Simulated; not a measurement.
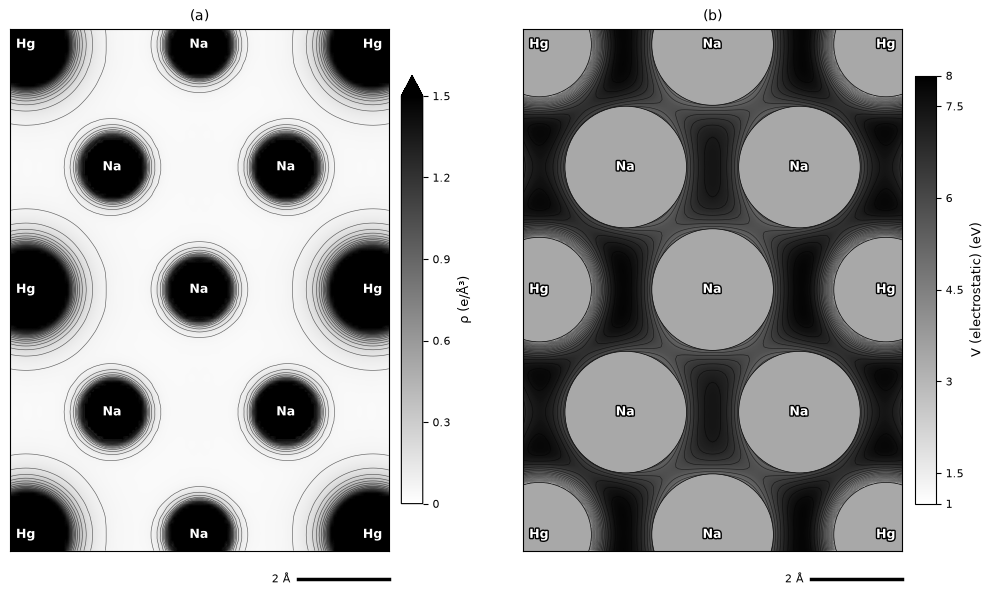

The picture shows: Na3Hg. (a) valence pseudo-density; (b) electrostatic potential energy of an electron on the (011) plane of the standardised cell. Grey discs cover the atomic cores in the potential map.

Space group R-3m; a structure from a database of computed crystals, not necessarily the ambient phase; started from the Na3Hg prototype, which need not be the ambient phase; computed without spin polarisation.

These are results of DFT r2SCAN, scalar-relativistic, plane waves, PAW, not measurements.

Q: What does the map show?

A: Atoms in the plane: Hg and Na.
Na–Hg (3.29 Å): ρ at the midpoint is about 0.1 e/Å³, with its minimum of 0.06 e/Å³ about 1.3 Å from Na.
Na–Na (3.29 Å): ρ is about 0.03 e/Å³ halfway.
Between the atoms the lowest density in this plane is 0.03 e/Å³.
Outside the cores the potential energy rises away from the atoms and is highest about 1.9 Å from the nearest atoms; its zero is arbitrary.

Cost: a run of the r2SCAN single point behind this (4 atoms in its input) needed 21 s (wall time) on 4 threads of Intel Xeon at 2.7 GHz, with a peak memory of 0.81 GiB. The host was shared with other jobs. The program was a development build.
